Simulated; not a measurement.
## CrBrO: single-point calculation (part 1 of 2)

System: CrBrO (Pmmn, 6 atoms in the cell).
Method: DFT PBE, spin-orbit coupling, plane waves, PAW; levels and slopes on a dense k mesh at the converged density.

The structure derives from an entry of the Crystallography Open Database. Figures and captions count atoms from 1; the log counts them from 0 in places.

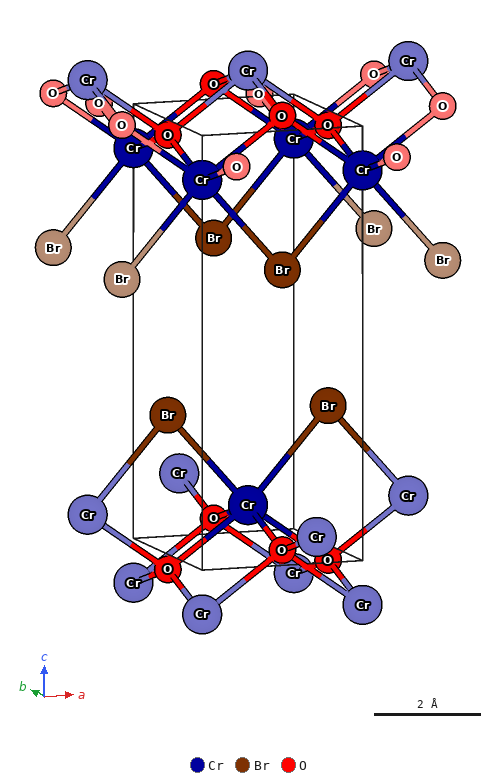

Fig. 1: The structure (ball-and-stick view of the cell of the calculation, seen slightly off an axis; neighbours outside the cell are drawn fainter). Near neighbours in the crystal (not all of them lie inside the picture): Cr has 2 Br at 2.44 Å and 4 O at 1.98 to 2.01 Å; Br has 2 Cr at 2.44 Å; O has 4 Cr at 1.98 to 2.01 Å.

The input:
```yaml
crystal:
  lattice:
    - [3.232, 0.0, 0.0]
    - [0.0, 3.863, 0.0]
    - [0.0, 0.0, 8.36]
  atoms:
    - { symbol: Cr, position: [0.5, 0.5, 0.102], spin: 3.0, spin_axis: [0.0, 0.0, 1.0] }
    - { symbol: Cr, position: [0.0, 0.0, 0.898], spin: 3.0, spin_axis: [0.0, 0.0, 1.0] }
    - { symbol: Br, position: [0.0, 0.5, 0.32] }
    - { symbol: Br, position: [0.5, 0.0, 0.68] }
    - { symbol: O, position: [0.0, 0.5, 0.965] }
    - { symbol: O, position: [0.5, 0.0, 0.035] }
basis:
  ecutwfc: 420
kpoints:
  mp_grid: { grid: [12, 10, 6] }
hamiltonian:
  xc: pbe
  pseudopotentials: { kind: paw_fr }
scf:
  occupations: { method: gaussian, width: 0.05 }
output:
  forces: true
  eigenvalues: true
  eigenstates:
    nscf_kmesh: { grid: [16, 12, 6] }
    top_band: c12
    de_dk: true
    localisation: true
  stress: true
  populations: true
checkpoint:
  write: ck
  compress: false
  write_wavefunctions: false
  write_every: 100000
magnetization:
  noncollinear: true
  spin_orbit: true
```

Command:
```bash
dft run input.yaml --threads 2 --pin off --max-ram 5120MiB --backend cpu --events-out ev --progress --plain --runs-dir out
```

What the program printed:
```
Engine: dft, aarch64-unknown-linux-gnu
Pseudopotentials: kind: paw_fr
Pseudopotential: Cr, paw_fr, valence charge 14, recommended cutoff 420 eV (normal), Cr.paw#standard-fr
Pseudopotential: Br, paw_fr, valence charge 7, recommended cutoff 420 eV (normal), Br.paw#standard-fr
Pseudopotential: O, paw_fr, valence charge 6, recommended cutoff 420 eV (normal), O.paw#standard-fr
Functional definition: PBE
  parameter kappa = 0.804
  parameter beta = 0.06672455060314922
  exchange = pbe_x(kappa = kappa, mu = beta*pi^2/3)
  correlation = pbe_c(beta = beta)
Crystal: 6 atoms, lattice volume = 104.376 Å³
Basis set: ecut = 420 eV, 2061 PW (Γ), exchange–correlation on 48×54×120 points (8 copies of the dense FFT grid, shifted against one another)
Bands: 66, of which v1, the nominal top of the filled ones, is band 54 counted from 1 (53 counted from 0)
Symmetry: 4 space group operations + 4 with time reversal
Magnetic group: BNS 59.409 (UNI 507), of the structure as read, at distance tolerance 4.7e-5 Å
k-points: 168 of 720 (time reversal used)
Projection manifold: j_resolved (fully-relativistic pseudo-atomic orbitals)
Non-local potential: Cr, projectors of the file, l = 0: 3, l = 1: 4, l = 2: 6, l = 3: 2
Non-local potential: Br, projectors of the file, l = 0: 2, l = 1: 4, l = 2: 4
Non-local potential: O, projectors of the file, l = 0: 2, l = 1: 4, l = 2: 2
PAW form: soft (Blöchl's): semilocal exchange-correlation on the pseudo side does not see the compensation charge
PAW one-centre angular grid: Cr, 590 points (default); XC on 64 Gauss nodes
PAW one-centre angular grid: Br, 110 points (default); XC on 64 Gauss nodes
PAW one-centre angular grid: O, 110 points (default); XC on 64 Gauss nodes
Initial density: superposition of atomic densities (chi_scale 0.1, normalization cell, long waves kept (reshape's long-wave potential 0.02 eV rms))
Starting moments: Σ|m| = 6 μB on 2 of 6 sites
Initial wavefunctions: pseudopotential atomic-orbital guess
Functional: x = pbe(κ = 0.804, μ = 0.2195149727645171), c = pbe(β = 0.06672455060314922)
iter 1 solved again at ethr=2.50e-3 eV; its pass at ethr=3.10e-3 eV (dr2=1.35e0 eV) is discarded
SCF iter   1: F=—  HF=-13459.860578 eV  |F-HF|=—  |Δ(HF+E_count)|=         —  Δρ=4.50e-2  dr2=1.37e0  dr2_m=4.85e-1  ethr=2.50e-3  |M|=6.00e0 ∫|m|=6.23e0 μB  |m|>n=0.0e0 m-floor=0.0e0 τ_xc=2.4e-15 mc-row=0.0e0  β_m=1.00  ⟨swp⟩=1.0  Hψ=67702  notcnv=0
preconditioner: auto → Kerker (q_TF=auto, 2.444 Å⁻¹)  [metal: Δε(μ)=0.006 eV  Ē_g=8.387 eV  σ=0.050 eV  W_gap=0.07  n_scr=22 (ndim 8)  ℏωp=22.4 eV  f_vac=0.063  D(μ)=0.67/eV (n_scr^D=2)]
spin=Noncollinear: Kerker preconditioning applied to the charge; magnetization (m_x, m_y, m_z) channels mix plain (no charge-response kernel on spin).
SCF iter   2: F=—  HF=-13460.705031 eV  |F-HF|=—  |Δ(HF+E_count)|=   8.44e-1  Δρ=2.89e-2  dr2=8.52e-1  dr2_m=1.13e-2  ethr=2.50e-3  |M|=6.00e0 ∫|m|=6.28e0 μB  |m|>n=0.0e0 m-floor=0.0e0 τ_xc=1.5e-3 mc-row=0.0e0  β_m=1.00  ⟨swp⟩=3.0  Hψ=21499  notcnv=0  defer=1
SCF iter   3: F=—  HF=-13460.759956 eV  |F-HF|=—  |Δ(HF+E_count)|=   5.49e-2  Δρ=1.10e-2  dr2=1.46e-1  dr2_m=9.06e-4  ethr=1.58e-3  |M|=6.00e0 ∫|m|=6.30e0 μB  |m|>n=0.0e0 m-floor=0.0e0 τ_xc=2.7e-3 mc-row=0.0e0  β_m=1.00  ⟨swp⟩=2.2  Hψ=17895  notcnv=0  defer=922
SCF iter   4: F=—  HF=-13460.823805 eV  |F-HF|=—  |Δ(HF+E_count)|=   6.38e-2  Δρ=6.13e-3  dr2=7.42e-2  dr2_m=2.17e-4  ethr=2.70e-4  |M|=6.00e0 ∫|m|=6.27e0 μB  |m|>n=0.0e0 m-floor=0.0e0 τ_xc=3.4e-3 mc-row=0.0e0  β_m=0.30  ⟨swp⟩=2.1  Hψ=15254  notcnv=0  defer=924
SCF iter   5: F=—  HF=-13460.856546 eV  |F-HF|=—  |Δ(HF+E_count)|=   3.27e-2  Δρ=4.81e-3  dr2=3.13e-2  dr2_m=5.75e-4  ethr=1.37e-4  |M|=6.00e0 ∫|m|=6.25e0 μB  |m|>n=0.0e0 m-floor=0.0e0 τ_xc=3.9e-3 mc-row=0.0e0  β_m=0.30  ⟨swp⟩=2.2  Hψ=16151  notcnv=0  defer=924
SCF iter   6: F=—  HF=-13460.889182 eV  |F-HF|=—  |Δ(HF+E_count)|=   3.26e-2  Δρ=3.20e-3  dr2=2.25e-2  dr2_m=4.25e-4  ethr=5.79e-5  |M|=6.00e0 ∫|m|=6.24e0 μB  |m|>n=0.0e0 m-floor=0.0e0 τ_xc=4.4e-3 mc-row=0.0e0  β_m=0.30  ⟨swp⟩=2.2  Hψ=16310  notcnv=0  defer=924
SCF iter   7: F=—  HF=-13460.897899 eV  |F-HF|=—  |Δ(HF+E_count)|=   8.72e-3  Δρ=2.30e-3  dr2=8.08e-3  dr2_m=4.86e-4  ethr=4.16e-5  |M|=6.00e0 ∫|m|=6.23e0 μB  |m|>n=0.0e0 m-floor=0.0e0 τ_xc=4.8e-3 mc-row=0.0e0  β_m=0.30  ⟨swp⟩=2.0  Hψ=12861  notcnv=0  defer=926
SCF iter   8: F=—  HF=-13460.903310 eV  |F-HF|=—  |Δ(HF+E_count)|=   5.41e-3  Δρ=1.70e-3  dr2=1.12e-3  dr2_m=6.92e-4  ethr=1.50e-5  |M|=6.00e0 ∫|m|=6.22e0 μB  |m|>n=0.0e0 m-floor=0.0e0 τ_xc=5.1e-3 mc-row=0.0e0  β_m=0.30  ⟨swp⟩=2.0  Hψ=15727  notcnv=0  defer=927
SCF iter   9: F=—  HF=-13460.906820 eV  |F-HF|=—  |Δ(HF+E_count)|=   3.51e-3  Δρ=1.43e-3  dr2=4.48e-4  dr2_m=4.88e-4  ethr=2.08e-6  |M|=6.00e0 ∫|m|=6.21e0 μB  |m|>n=0.0e0 m-floor=0.0e0 τ_xc=5.4e-3 mc-row=0.0e0  β_m=0.30  ⟨swp⟩=3.1  Hψ=24066  notcnv=0  defer=990
SCF iter  10: F=—  HF=-13460.908366 eV  |F-HF|=—  |Δ(HF+E_count)|=   1.55e-3  Δρ=1.18e-3  dr2=9.64e-5  dr2_m=3.33e-4  ethr=8.30e-7  |M|=6.00e0 ∫|m|=6.21e0 μB  |m|>n=0.0e0 m-floor=0.0e0 τ_xc=5.6e-3 mc-row=0.0e0  β_m=0.30  ⟨swp⟩=2.0  Hψ=14785  notcnv=0  defer=990
SCF iter  11: F=—  HF=-13460.909366 eV  |F-HF|=—  |Δ(HF+E_count)|=   1.00e-3  Δρ=9.84e-4  dr2=8.11e-5  dr2_m=2.32e-4  ethr=1.78e-7  |M|=6.00e0 ∫|m|=6.20e0 μB  |m|>n=0.0e0 m-floor=0.0e0 τ_xc=5.8e-3 mc-row=0.0e0  β_m=0.30  ⟨swp⟩=2.3  Hψ=19256  notcnv=0  defer=990
SCF iter  12: F=—  HF=-13460.909859 eV  |F-HF|=—  |Δ(HF+E_count)|=   4.93e-4  Δρ=8.61e-4  dr2=9.73e-6  dr2_m=1.78e-4  ethr=1.50e-7  |M|=6.00e0 ∫|m|=6.20e0 μB  |m|>n=0.0e0 m-floor=0.0e0 τ_xc=5.9e-3 mc-row=0.0e0  β_m=0.30  ⟨swp⟩=2.1  Hψ=14896  notcnv=0  defer=990
SCF iter  13: F=—  HF=-13460.910110 eV  |F-HF|=—  |Δ(HF+E_count)|=   2.51e-4  Δρ=7.11e-4  dr2=1.26e-6  dr2_m=1.21e-4  ethr=1.80e-8  |M|=6.00e0 ∫|m|=6.20e0 μB  |m|>n=0.0e0 m-floor=0.0e0 τ_xc=6.1e-3 mc-row=0.0e0  β_m=0.30  ⟨swp⟩=2.4  Hψ=19124  notcnv=0  defer=990
SCF iter  14: F=—  HF=-13460.910170 eV  |F-HF|=—  |Δ(HF+E_count)|=   6.03e-5  Δρ=6.03e-4  dr2=2.26e-6  dr2_m=8.73e-5  ethr=2.34e-9  |M|=6.00e0 ∫|m|=6.19e0 μB  |m|>n=0.0e0 m-floor=0.0e0 τ_xc=6.2e-3 mc-row=0.0e0  β_m=0.30  ⟨swp⟩=3.0  Hψ=21980  notcnv=0  defer=988
Mixer restart at iter 14: flushing history
spin-set hold released at iteration 14 (site moments contracting): the magnetisation degrees of freedom join the quasi-Newton model from the next iteration; the mixer history was flushed
SCF iter  15: F=—  HF=-13460.910257 eV  |F-HF|=—  |Δ(HF+E_count)|=   8.66e-5  Δρ=5.01e-4  dr2=1.83e-6  dr2_m=6.01e-5  ethr=2.34e-9  |M|=6.00e0 ∫|m|=6.19e0 μB  |m|>n=0.0e0 m-floor=0.0e0 τ_xc=6.3e-3 mc-row=0.0e0  β_m=0.64  ⟨swp⟩=2.7  Hψ=18740  notcnv=0  defer=990
SCF iter  16: F=—  HF=-13460.910374 eV  |F-HF|=—  |Δ(HF+E_count)|=   1.17e-4  Δρ=8.97e-5  dr2=2.10e-7  dr2_m=1.93e-6  ethr=2.34e-9  |M|=6.00e0 ∫|m|=6.19e0 μB  |m|>n=0.0e0 m-floor=0.0e0 τ_xc=6.6e-3 mc-row=0.0e0  β_m=0.82  ⟨swp⟩=3.1  Hψ=23785  notcnv=0  defer=991
SCF iter  17: F=—  HF=-13460.910417 eV  |F-HF|=—  |Δ(HF+E_count)|=   4.27e-5  Δρ=1.81e-5  dr2=3.41e-7  dr2_m=6.96e-8  ethr=3.90e-10  |M|=6.00e0 ∫|m|=6.19e0 μB  |m|>n=0.0e0 m-floor=0.0e0 τ_xc=6.6e-3 mc-row=0.0e0  β_m=0.80  ⟨swp⟩=3.0  Hψ=20650  notcnv=0  defer=988
SCF iter  18: F=—  HF=-13460.910417 eV  |F-HF|=—  |Δ(HF+E_count)|=   5.86e-8  Δρ=2.36e-5  dr2=5.24e-7  dr2_m=1.47e-8  ethr=3.90e-10  |M|=6.00e0 ∫|m|=6.19e0 μB  |m|>n=0.0e0 m-floor=0.0e0 τ_xc=6.7e-3 mc-row=0.0e0  β_m=0.60  ⟨swp⟩=2.9  Hψ=19484  notcnv=0  defer=988
SCF iter  19: F=—  HF=-13460.910417 eV  |F-HF|=—  |Δ(HF+E_count)|=   9.29e-8  Δρ=2.95e-6  dr2=1.21e-8  dr2_m=2.27e-9  ethr=3.90e-10  |M|=6.00e0 ∫|m|=6.19e0 μB  |m|>n=0.0e0 m-floor=0.0e0 τ_xc=6.7e-3 mc-row=0.0e0  β_m=0.80  ⟨swp⟩=2.3  Hψ=17924  notcnv=0  defer=988
SCF iter  20: F=—  HF=-13460.910417 eV  |F-HF|=—  |Δ(HF+E_count)|=   1.11e-9  Δρ=1.22e-6  dr2=4.66e-9  dr2_m=1.17e-10  ethr=2.23e-11  |M|=6.00e0 ∫|m|=6.19e0 μB  |m|>n=0.0e0 m-floor=0.0e0 τ_xc=6.7e-3 mc-row=0.0e0  β_m=0.76  ⟨swp⟩=3.0  Hψ=21017  notcnv=0  defer=988
SCF iter  21: F=—  HF=-13460.910417 eV  |F-HF|=—  |Δ(HF+E_count)|=  3.82e-11  Δρ=6.09e-7  dr2=1.58e-9  dr2_m=3.95e-11  ethr=8.63e-12  |M|=6.00e0 ∫|m|=6.19e0 μB  |m|>n=0.0e0 m-floor=0.0e0 τ_xc=6.7e-3 mc-row=0.0e0  β_m=0.88  ⟨swp⟩=2.0  Hψ=14960  notcnv=0  defer=988
SCF iter  22: F=—  HF=-13460.910417 eV  |F-HF|=—  |Δ(HF+E_count)|=  1.20e-10  Δρ=1.88e-7  dr2=8.50e-11  dr2_m=7.58e-12  ethr=2.92e-12  |M|=6.00e0 ∫|m|=6.19e0 μB  |m|>n=0.0e0 m-floor=0.0e0 τ_xc=6.7e-3 mc-row=0.0e0  β_m=0.94  ⟨swp⟩=2.0  Hψ=14603  notcnv=0  defer=988
SCF iter  23: F=—  HF=-13460.910417 eV  |F-HF|=—  |Δ(HF+E_count)|=  1.27e-11  Δρ=7.01e-8  dr2=2.40e-11  dr2_m=1.09e-12  ethr=1.00e-12  |M|=6.00e0 ∫|m|=6.19e0 μB  |m|>n=0.0e0 m-floor=0.0e0 τ_xc=6.7e-3 mc-row=0.0e0  β_m=0.97  ⟨swp⟩=1.3  Hψ=10163  notcnv=0  defer=988
SCF iter  24: F=-13460.910417 eV  HF=-13460.910417 eV  |F-HF|=9.09e-12  |Δ(HF+E_count)|=  1.82e-12  Δρ=4.28e-8  dr2=6.42e-12  dr2_m=2.23e-13  ethr=1.00e-12  |M|=6.00e0 ∫|m|=6.19e0 μB  |m|>n=0.0e0 m-floor=0.0e0 τ_xc=6.7e-3 mc-row=0.0e0  ⟨swp⟩=12.0  Hψ=55141  notcnv=0
SCF 1 converged in 24 iterations: F = -13460.910417 eV  dr2 = 6.42e-12
  greatest PAW one-centre occupation: 1.000 electrons in one spin orbital (limit 2), on the Cr atom at site 0 (counted from 0), in its partial waves of l = 0
```

Cost: the run behind this (6 atoms in its input) needed 21 min (wall time) on 2 threads of Arm Neoverse N1, with a peak memory of 2.4 GiB. The host was shared, and the program was a development build.
